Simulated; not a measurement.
Al5O8 (charge −3): field-gradient calculation (part 1 of 2)

Al5O8 (defect cell, 39 atoms in the cell, total charge −3), computed with DFT, PBE, plane waves, PAW, no spin polarisation.

The structure derives from an entry of the Crystallography Open Database. Figures and captions count atoms from 1; the log counts them from 0 in places.

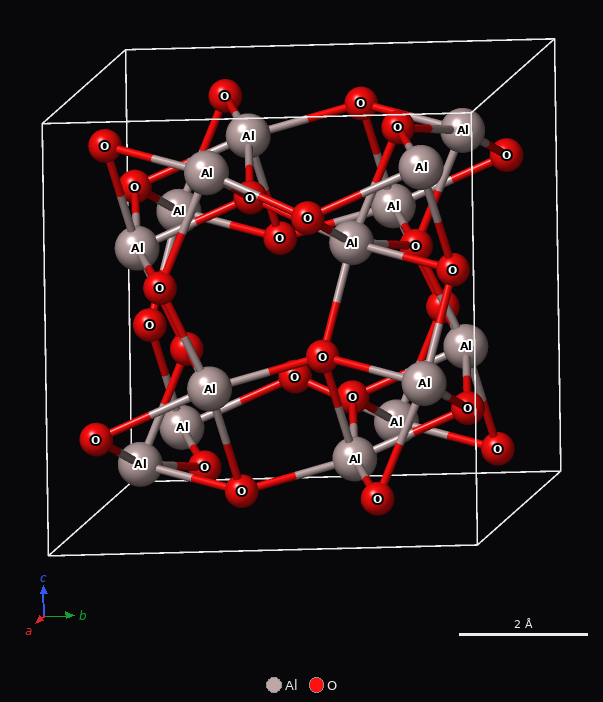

Fig. 1: The input geometry (ball-and-stick view of the cell of the calculation, seen slightly off an axis). Near neighbours in the crystal (not all of them lie inside the picture): Al has 6 O at 1.85 to 1.97 Å; O has 4 Al at 1.85 to 1.97 Å; O has 3 Al at 1.85 to 1.97 Å.

## Results in brief

```csv
quantity,value
outcome,converged
electrons treated,192
free energy,−21703.0016 eV
Fermi energy,11.153 eV
gap on the k-point mesh,4.28 eV
pressure,−0.80 GPa
field gradient V_zz (10²¹ V/m²),"Al 0.87, Al 0.87, Al 0.87, Al 0.22, Al −1.46, Al −1.46, Al −1.46, Al 0.64 (the first 8 of 39 sites)"
largest force (length of the vector),4.397 eV/Å
hardware,"1 thread of Arm Neoverse V1, 24 GiB of memory available, shared host"
wall time,4.5 min
peak memory,1.1 GiB
```

## Notes

Settings chosen away from the usual ones: crystal.symmetry = {"detect": false}, scf.n_extra_bands = 2, kpoints.mp_grid.grid = [4, 4, 4].

## Input file
```yaml
crystal:
  lattice:
    - [-4.7605, -2.7484759565, 4.3318666667]
    - [4.7605, -2.7484759565, 4.3318666667]
    - [0.0, 5.4969519129, 4.3318666667]
  atoms:
    - { symbol: Al, position: [0.85216, 0.85216, 0.35216] }
    - { symbol: Al, position: [0.85216, 0.35216, 0.85216] }
    - { symbol: Al, position: [0.35216, 0.85216, 0.85216] }
    - { symbol: Al, position: [0.14784, 0.14784, 0.14784] }
    - { symbol: Al, position: [0.64784, 0.64784, 0.14784] }
    - { symbol: Al, position: [0.64784, 0.14784, 0.64784] }
    - { symbol: Al, position: [0.14784, 0.64784, 0.64784] }
    - { symbol: Al, position: [0.64784, 0.64784, 0.64784] }
    - { symbol: Al, position: [0.14784, 0.14784, 0.64784] }
    - { symbol: Al, position: [0.14784, 0.64784, 0.14784] }
    - { symbol: Al, position: [0.64784, 0.14784, 0.14784] }
    - { symbol: Al, position: [0.85216, 0.85216, 0.85216] }
    - { symbol: Al, position: [0.35216, 0.35216, 0.85216] }
    - { symbol: Al, position: [0.35216, 0.85216, 0.35216] }
    - { symbol: Al, position: [0.85216, 0.35216, 0.35216] }
    - { symbol: O, position: [0.59666, 0.40334, 0.75] }
    - { symbol: O, position: [0.09666, 0.90334, 0.75] }
    - { symbol: O, position: [0.09666, 0.40334, 0.25] }
    - { symbol: O, position: [0.59666, 0.90334, 0.25] }
    - { symbol: O, position: [0.75, 0.59666, 0.40334] }
    - { symbol: O, position: [0.25, 0.09666, 0.40334] }
    - { symbol: O, position: [0.25, 0.59666, 0.90334] }
    - { symbol: O, position: [0.75, 0.09666, 0.90334] }
    - { symbol: O, position: [0.40334, 0.75, 0.59666] }
    - { symbol: O, position: [0.90334, 0.25, 0.59666] }
    - { symbol: O, position: [0.90334, 0.75, 0.09666] }
    - { symbol: O, position: [0.40334, 0.25, 0.09666] }
    - { symbol: O, position: [0.40334, 0.59666, 0.25] }
    - { symbol: O, position: [0.90334, 0.09666, 0.25] }
    - { symbol: O, position: [0.90334, 0.59666, 0.75] }
    - { symbol: O, position: [0.40334, 0.09666, 0.75] }
    - { symbol: O, position: [0.25, 0.40334, 0.59666] }
    - { symbol: O, position: [0.75, 0.90334, 0.59666] }
    - { symbol: O, position: [0.75, 0.40334, 0.09666] }
    - { symbol: O, position: [0.25, 0.90334, 0.09666] }
    - { symbol: O, position: [0.59666, 0.25, 0.40334] }
    - { symbol: O, position: [0.09666, 0.75, 0.40334] }
    - { symbol: O, position: [0.09666, 0.25, 0.90334] }
    - { symbol: O, position: [0.59666, 0.75, 0.90334] }
  symmetry: { detect: false }
total_charge: -3
kpoints:
  mp_grid: { grid: [4, 4, 4] }
scf:
  occupations: { method: fermi_dirac, width: 0.01 }
  n_extra_bands: 2
hamiltonian:
  xc: pbe
  pseudopotentials: { kind: paw }
output:
  forces: true
  stress: true
  populations: true
  efg:
    quadrupole_moments_barn: { Al: 0.1466, O: -0.02558 }
    contact_densities: true
  write_density: true
  write_potential: true
  elf: true
  volumetric_format: npy
```

Command:
```bash
dft run input.yaml --threads 1 --pin off --max-ram 3072MiB --backend cpu --events-out ev --progress --plain --runs-dir out
```

## What the program printed
```
scf.n_extra_bands = 2 over 96 filled bands (N_el = 192.0): the run solves 98 bands
Engine: dft, aarch64-unknown-linux-gnu
Pseudopotentials: kind: paw
Pseudopotential: Al, paw, valence charge 3, recommended cutoff 420 eV (normal), Al.paw
Pseudopotential: O, paw, valence charge 6, recommended cutoff 420 eV (normal), O.paw
Functional definition: PBE
  parameter kappa = 0.804
  parameter beta = 0.06672455060314922
  exchange = pbe_x(kappa = kappa, mu = beta*pi^2/3)
  correlation = pbe_c(beta = beta)
Crystal: 39 atoms, lattice volume = 340.072 Å³
Basis set: ecut = 420 eV, 6681 PW (Γ), exchange–correlation on 96×96×96 points (8 copies of the dense FFT grid, shifted against one another)
Bands: 98, of which v1, the nominal top of the filled ones, is band 96 counted from 1 (95 counted from 0)
Symmetry: 1 space group operations
k-points: 36 of 64 (time reversal used)
Non-local potential: Al, projectors of the file, l = 0: 2, l = 1: 2, l = 2: 1
Non-local potential: O, projectors of the file, l = 0: 2, l = 1: 2, l = 2: 1
PAW form: soft (Blöchl's): semilocal exchange-correlation on the pseudo side does not see the compensation charge
PAW one-centre angular grid: Al, 110 points (default); XC on 64 Gauss nodes
PAW one-centre angular grid: O, 110 points (default); XC on 64 Gauss nodes
Initial density: superposition of atomic densities (neutral atoms scaled as one to the charged cell's electrons: chi_scale 0, normalization atom), corrected by the library's trained network
Initial wavefunctions: pseudopotential atomic-orbital guess
Functional: x = pbe(κ = 0.804, μ = 0.2195149727645171), c = pbe(β = 0.06672455060314922)
SCF iter   1: F=—  HF=-21704.632064 eV  |F-HF|=—  |Δ(HF+E_count)|=         —  Δρ=3.85e-2  dr2=5.04e0  ethr=1.77e-3  ⟨swp⟩=8.1  Hψ=21080  notcnv=0
preconditioner: auto → Resta (q_TF=auto, 2.480 Å⁻¹)  ε∞=4.9  [insulator: Δε(μ)=5.241 eV  Ē_g=14.134 eV  σ=0.010 eV  W_gap=1.00  n_scr=86 (ndim 8)  ℏωp=27.9 eV  f_vac=0.001  D(μ)=0.00/eV (n_scr^D=0)  ε∞_Penn≈4.9]
SCF iter   2: F=—  HF=-21703.236699 eV  |F-HF|=—  |Δ(HF+E_count)|=    1.40e0  Δρ=1.16e-2  dr2=5.90e-1  ethr=1.77e-3  ⟨swp⟩=3.0  Hψ=7329  notcnv=0
SCF iter   3: F=—  HF=-21703.087280 eV  |F-HF|=—  |Δ(HF+E_count)|=   1.49e-1  Δρ=5.17e-3  dr2=2.11e-1  ethr=3.07e-4  ⟨swp⟩=2.4  Hψ=5076  notcnv=0
SCF iter   4: F=—  HF=-21703.007253 eV  |F-HF|=—  |Δ(HF+E_count)|=   8.00e-2  Δρ=3.08e-3  dr2=2.43e-2  ethr=1.10e-4  ⟨swp⟩=4.3  Hψ=7168  notcnv=0
SCF iter   5: F=—  HF=-21703.001326 eV  |F-HF|=—  |Δ(HF+E_count)|=   5.93e-3  Δρ=9.45e-4  dr2=2.75e-3  ethr=1.26e-5  ⟨swp⟩=2.3  Hψ=7522  notcnv=0
SCF iter   6: F=—  HF=-21703.001584 eV  |F-HF|=—  |Δ(HF+E_count)|=   2.58e-4  Δρ=1.64e-4  dr2=6.42e-5  ethr=1.43e-6  ⟨swp⟩=2.9  Hψ=7974  notcnv=0
SCF iter   7: F=—  HF=-21703.001609 eV  |F-HF|=—  |Δ(HF+E_count)|=   2.46e-5  Δρ=7.41e-5  dr2=1.48e-5  ethr=3.34e-8  ⟨swp⟩=2.0  Hψ=6667  notcnv=0
SCF iter   8: F=—  HF=-21703.001613 eV  |F-HF|=—  |Δ(HF+E_count)|=   4.64e-6  Δρ=4.07e-5  dr2=4.12e-6  ethr=7.70e-9  ⟨swp⟩=3.0  Hψ=7023  notcnv=0
SCF iter   9: F=—  HF=-21703.001614 eV  |F-HF|=—  |Δ(HF+E_count)|=   5.90e-7  Δρ=8.37e-6  dr2=2.70e-7  ethr=2.14e-9  ⟨swp⟩=2.0  Hψ=6336  notcnv=0
SCF iter  10: F=-21703.001614 eV  HF=-21703.001614 eV  |F-HF|=2.76e-8  |Δ(HF+E_count)|=   1.69e-7  Δρ=4.65e-6  dr2=5.84e-8  ethr=5.21e-11  ⟨swp⟩=13.2  Hψ=31432  notcnv=0
SCF 1 converged in 10 iterations: F = -21703.001614 eV  dr2 = 5.84e-8
  greatest PAW one-centre occupation: 0.863 electrons in one spin orbital (limit 2), on the O atom at site 27 (counted from 0), in its partial waves of l = 0
```

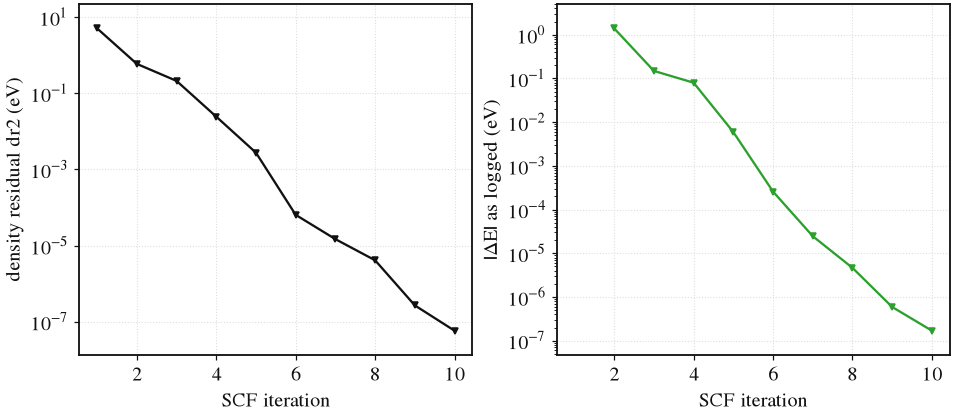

Fig. 2: Convergence of the self-consistent field: density residual dr2 and size of the energy change against the SCF iteration. The residual falls at every step.

```
SCF converged after 10 iterations
Free energy (F): -21703.001614 eV
Harris-Foulkes:  -21703.001614 eV  (|F-HF|=2.76e-8)
Internal energy: -21703.001614 eV  (E = F + TS)
E sigma→0 (E₀):  -21703.001614 eV
Fermi energy:    11.152843 eV
--- Per-component energies (eV) ---
  E_band       = 196.918250
  E_kinetic    = 4747.174752
  E_local      = -8019.038519  (includes V_loc(G=0)·N_el)
  E_nonlocal   = 1297.496556
  E_hartree    = 2949.064761
  E_xc         = -2440.446617
  E_vxc        = -2792.550253  (∫ρ·V_xc dr)
  E_paw        = -10823.970839  (= ΣΔE_a)
  E_vpaw       = -934.347706  (= ΣTr[D̂ρ^β])
  E_aug_tail   = 0.060645  (compensation charges beyond the density's cutoff)
  E_ewald      = -9413.342353
  E_smearing   = -0.000000  (= −TS)
  E_closure    = 0.000000  (closes the sum)
  E_deformation_potential = -53.940738  (in the stress; not in F)
  Σ components = -21703.001614   (vs F -21703.001614, Δ=0.00e0)
--- Forces (eV/Å), atoms counted from 1 ---
  atom   1  Al     0.11767058    -0.20759062     0.09863233
  atom   2  Al    -0.23861981     0.00187675     0.09863222
  atom   3  Al     0.12092944     0.20569792     0.09863162
  atom   4  Al    -0.00000444     0.00000373     4.39686415
  atom   5  Al     0.82100437     2.41995172    -1.22524969
  atom   6  Al     1.68522269    -1.92098191    -1.22524885
  atom   7  Al    -2.50624316    -0.49895292    -1.22524745
  atom   8  Al     0.00000735     0.00000544    -0.97671922
  atom   9  Al     0.22337174    -3.92291269     0.86722587
  atom  10  Al    -3.50902271     1.76802460     0.86722611
  atom  11  Al     3.28566538     2.15490120     0.86722762
  atom  12  Al     0.00000643    -0.00000498    -0.04568082
  atom  13  Al     0.15113536     0.28337281    -0.42886170
  atom  14  Al     0.16985191    -0.27257143    -0.42886237
  atom  15  Al    -0.32096897    -0.01081140    -0.42886259
  atom  16  O     -0.28235575    -0.29330533     0.91184231
  atom  17  O      0.14658786     0.60080506    -0.22028087
  atom  18  O      2.20505978     0.26301748    -1.99387254
  atom  19  O     -0.84127207    -0.55779558     0.40657911
  atom  20  O      0.39518040    -0.09787627     0.91184031
  atom  21  O     -1.33031603     1.77812759    -1.99387370
  atom  22  O      0.90369470    -0.44966607     0.40658094
  atom  23  O     -0.59361238    -0.17345403    -0.22028069
  atom  24  O     -0.11283861     0.39118006     0.91184135
  atom  25  O     -0.06243647     1.00746268     0.40658159
  atom  26  O      0.44701159    -0.42734975    -0.22027966
  atom  27  O     -0.87475334    -2.04114526    -1.99387351
  atom  28  O      1.51254781    -2.12220851     1.47411297
  atom  29  O     -0.73277495    -0.06325597    -0.86884058
  atom  30  O      0.67475229     0.18917685     0.13626199
  atom  31  O     -0.94958455     0.60393122    -0.28236458
  atom  32  O      1.08161179     2.37100098     1.47410849
  atom  33  O     -0.50119990     0.48976466     0.13626337
  atom  34  O     -0.04822091    -1.12432731    -0.28236407
  atom  35  O      0.42117349    -0.60297053    -0.86883935
  atom  36  O     -2.59415366    -0.24880423     1.47410875
  atom  37  O      0.99781746     0.52039529    -0.28236403
  atom  38  O      0.31161253     0.66623032    -0.86884130
  atom  39  O     -0.17353697    -0.67894113     0.13626120
  max |Σ_I F_I| component: 1.47e-5 eV/Å
--- Stress (GPa, compression-positive) ---
       -0.902274      -0.000005       0.000000
       -0.000003      -0.902212       0.000029
        0.000004       0.000007      -0.585403
  P = ⅓ Tr σ = -0.7966 GPa (-7.966 kbar)
--- PAW observables at the nuclei: V_zz in 10²¹ V/m², potentials from the cell's mean, atoms counted from 1 ---
  atom   1  Al V_zz =    +0.869505   η = 0.5541   by run symmetry: not_imposed   C_q = +3.0822 MHz
            electrostatic potential = -1230.125802 V   contact ρ = 10078.970421 e/Å³
  atom   2  Al V_zz =    +0.869504   η = 0.5541   by run symmetry: not_imposed   C_q = +3.0822 MHz
            electrostatic potential = -1230.125802 V   contact ρ = 10078.970420 e/Å³
  atom   3  Al V_zz =    +0.869502   η = 0.5541   by run symmetry: not_imposed   C_q = +3.0822 MHz
            electrostatic potential = -1230.125801 V   contact ρ = 10078.970420 e/Å³
  atom   4  Al V_zz =    +0.222682   η = 0.0000   by run symmetry: not_imposed   C_q = +0.7894 MHz
            electrostatic potential = -1231.329773 V   contact ρ = 10078.779727 e/Å³
  atom   5  Al V_zz =    -1.462519   η = 0.5895   by run symmetry: not_imposed   C_q = -5.1843 MHz
            electrostatic potential = -1230.719262 V   contact ρ = 10079.150694 e/Å³
  atom   6  Al V_zz =    -1.462520   η = 0.5895   by run symmetry: not_imposed   C_q = -5.1843 MHz
            electrostatic potential = -1230.719262 V   contact ρ = 10079.150695 e/Å³
  atom   7  Al V_zz =    -1.462526   η = 0.5895   by run symmetry: not_imposed   C_q = -5.1843 MHz
            electrostatic potential = -1230.719264 V   contact ρ = 10079.150701 e/Å³
  atom   8  Al V_zz =    +0.638589   η = 0.0000   by run symmetry: not_imposed   C_q = +2.2637 MHz
            electrostatic potential = -1229.949948 V   contact ρ = 10078.903979 e/Å³
  atom   9  Al V_zz =    +0.999717   η = 0.4754   by run symmetry: not_imposed   C_q = +3.5438 MHz
            electrostatic potential = -1231.068224 V   contact ρ = 10078.918012 e/Å³
  atom  10  Al V_zz =    +0.999719   η = 0.4754   by run symmetry: not_imposed   C_q = +3.5438 MHz
            electrostatic potential = -1231.068224 V   contact ρ = 10078.918009 e/Å³
  atom  11  Al V_zz =    +0.999718   η = 0.4754   by run symmetry: not_imposed   C_q = +3.5438 MHz
            electrostatic potential = -1231.068225 V   contact ρ = 10078.918013 e/Å³
  atom  12  Al V_zz =    +0.541329   η = 0.0000   by run symmetry: not_imposed   C_q = +1.9189 MHz
            electrostatic potential = -1229.688433 V   contact ρ = 10078.972762 e/Å³
  atom  13  Al V_zz =    -2.840663   η = 0.1862   by run symmetry: not_imposed   C_q = -10.0695 MHz
            electrostatic potential = -1231.335432 V   contact ρ = 10079.300080 e/Å³
  atom  14  Al V_zz =    -2.840661   η = 0.1862   by run symmetry: not_imposed   C_q = -10.0695 MHz
            electrostatic potential = -1231.335429 V   contact ρ = 10079.300076 e/Å³
  atom  15  Al V_zz =    -2.840662   η = 0.1862   by run symmetry: not_imposed   C_q = -10.0695 MHz
            electrostatic potential = -1231.335431 V   contact ρ = 10079.300078 e/Å³
  atom  16  O  V_zz =    -4.720811   η = 0.4219   by run symmetry: not_imposed   C_q = +2.9199 MHz
            electrostatic potential = -624.503697 V   contact ρ = 2154.453682 e/Å³
  atom  17  O  V_zz =    -4.130376   η = 0.4845   by run symmetry: not_imposed   C_q = +2.5547 MHz
            electrostatic potential = -624.026395 V   contact ρ = 2154.460069 e/Å³
  atom  18  O  V_zz =    -6.004751   η = 0.6135   by run symmetry: not_imposed   C_q = +3.7141 MHz
            electrostatic potential = -626.743364 V   contact ρ = 2155.577832 e/Å³
  atom  19  O  V_zz =    -2.974061   η = 0.5446   by run symmetry: not_imposed   C_q = +1.8395 MHz
            electrostatic potential = -624.692251 V   contact ρ = 2154.640088 e/Å³
  atom  20  O  V_zz =    -4.720807   η = 0.4219   by run symmetry: not_imposed   C_q = +2.9199 MHz
            electrostatic potential = -624.503700 V   contact ρ = 2154.453684 e/Å³
  atom  21  O  V_zz =    -6.004753   η = 0.6135   by run symmetry: not_imposed   C_q = +3.7141 MHz
            electrostatic potential = -626.743379 V   contact ρ = 2155.577837 e/Å³
  atom  22  O  V_zz =    -2.974056   η = 0.5446   by run symmetry: not_imposed   C_q = +1.8395 MHz
            electrostatic potential = -624.692272 V   contact ρ = 2154.640095 e/Å³
  atom  23  O  V_zz =    -4.130373   η = 0.4845   by run symmetry: not_imposed   C_q = +2.5547 MHz
            electrostatic potential = -624.026395 V   contact ρ = 2154.460070 e/Å³
  atom  24  O  V_zz =    -4.720809   η = 0.4219   by run symmetry: not_imposed   C_q = +2.9199 MHz
            electrostatic potential = -624.503701 V   contact ρ = 2154.453684 e/Å³
  atom  25  O  V_zz =    -2.974059   η = 0.5446   by run symmetry: not_imposed   C_q = +1.8395 MHz
            electrostatic potential = -624.692270 V   contact ρ = 2154.640095 e/Å³
  atom  26  O  V_zz =    -4.130372   η = 0.4845   by run symmetry: not_imposed   C_q = +2.5547 MHz
            electrostatic potential = -624.026394 V   contact ρ = 2154.460069 e/Å³
  atom  27  O  V_zz =    -6.004749   η = 0.6135   by run symmetry: not_imposed   C_q = +3.7141 MHz
            electrostatic potential = -626.743370 V   contact ρ = 2155.577834 e/Å³
  atom  28  O  V_zz =    -4.619746   η = 0.8271   by run symmetry: not_imposed   C_q = +2.8574 MHz
            electrostatic potential = -627.080850 V   contact ρ = 2156.392520 e/Å³
  atom  29  O  V_zz =    -3.179680   η = 0.7682   by run symmetry: not_imposed   C_q = +1.9667 MHz
            electrostatic potential = -624.713280 V   contact ρ = 2154.713510 e/Å³
  atom  30  O  V_zz =    -3.721641   η = 0.6836   by run symmetry: not_imposed   C_q = +2.3019 MHz
            electrostatic potential = -624.014363 V   contact ρ = 2154.484410 e/Å³
  atom  31  O  V_zz =    -5.218352   η = 0.4708   by run symmetry: not_imposed   C_q = +3.2277 MHz
            electrostatic potential = -624.748679 V   contact ρ = 2154.479826 e/Å³
```
